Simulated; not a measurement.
# Which axis? Three views of SrGaGeH

SrGaGeH in the trigonal space group P3m1, with a = 4.152 Å and c = 4.784 Å. This is the relaxed structure, by LDA.

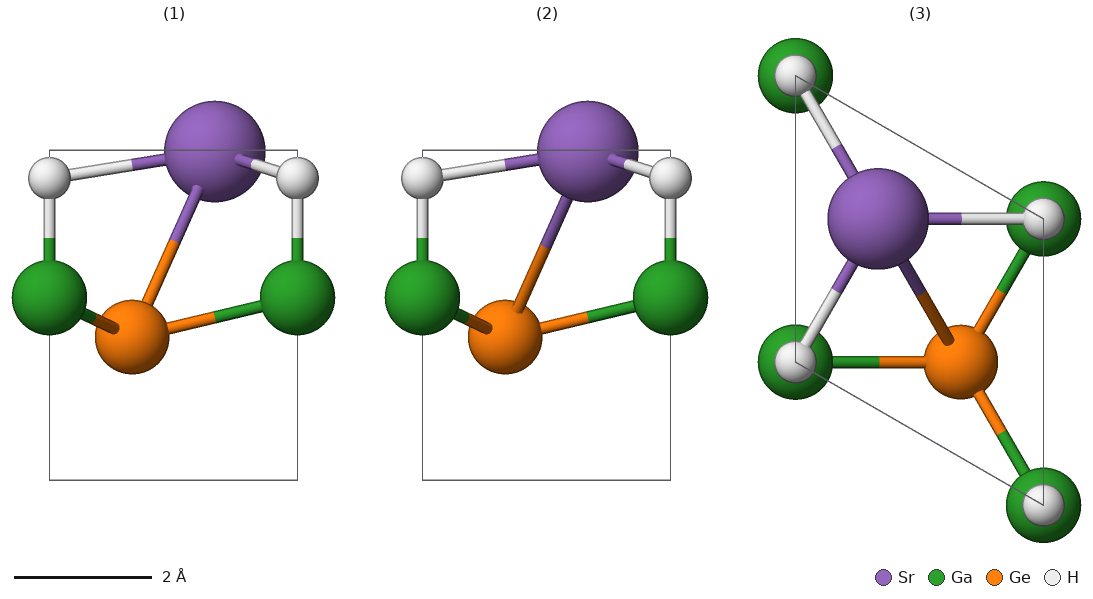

**Which panel looks down c?** Panel (3). Down c the outline of a hexagonal cell is a rhombus with angles of 60° and 120°, 4.15 Å on a side. The other two show rectangles of 3.60 by 4.78 Å, since a and b make an angle of 120° and so one of them is seen foreshortened.

Atoms that lie behind one another merge in such a view: the 10 balls drawn show at 6 places down a, 6 places down b and 6 places down c.

The run (cell relaxation, LDA, SrGaGeH, 4 atoms, k-mesh 12×12×8, cutoff 420 eV) took 50 s on 2 threads of Arm Neoverse V2, shared host.
